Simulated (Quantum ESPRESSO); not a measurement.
# Electronic density of states of SnO bilayer

SnO bilayer, with a = 3.799 Å in the plane. A PBEsol calculation by Quantum ESPRESSO (a plane-wave cutoff of 544 eV and 8 × 8 × 1 k-points). The curves are smoothed (Gaussian, σ = 0.22 eV). Zero is the top of the valence band.

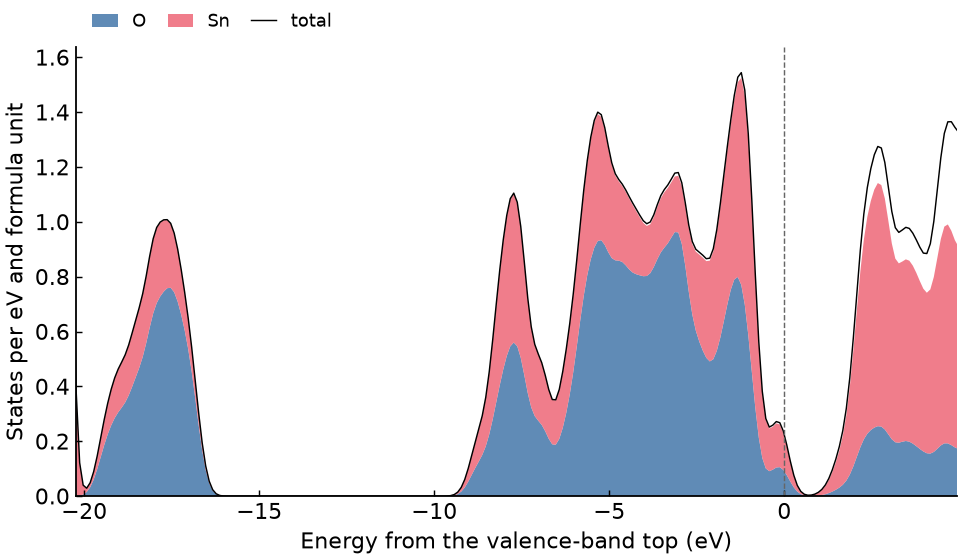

At the top of the valence band, within 1 eV of its edge, the states are a mix of O 2p (36 %), Sn 5s (35 %) and Sn 5p (27 %). A gap of 1.2 eV follows; the lowest empty states (up to 1.5 eV above the edge) are mostly Sn 5p (66 %) with O 2p (12 %). The tallest filled peak in the plot stands near −1.2 eV and is a mix of O 2p (50 %), Sn 5p (25 %) and Sn 5s (24 %).

PBEsol as a rule gives too small a gap.

Wall times in the study that this comes from, which may hold more runs than are used here (PBEsol, SnO, 8 atoms, k-mesh 8×8×1, cutoff 544.2 eV), all on 4 MPI ranks of Arm Neoverse V2, shared host:

| program | run | wall time |
| --- | --- | --- |
| Quantum ESPRESSO's pw.x | SCF | 3 min |
| Quantum ESPRESSO's projwfc.x | projections | 2 s |

Each time is that of one step. Some steps read the files of earlier runs, which need not all be listed here.

[This study's Quantum ESPRESSO runs used version 7.5.]
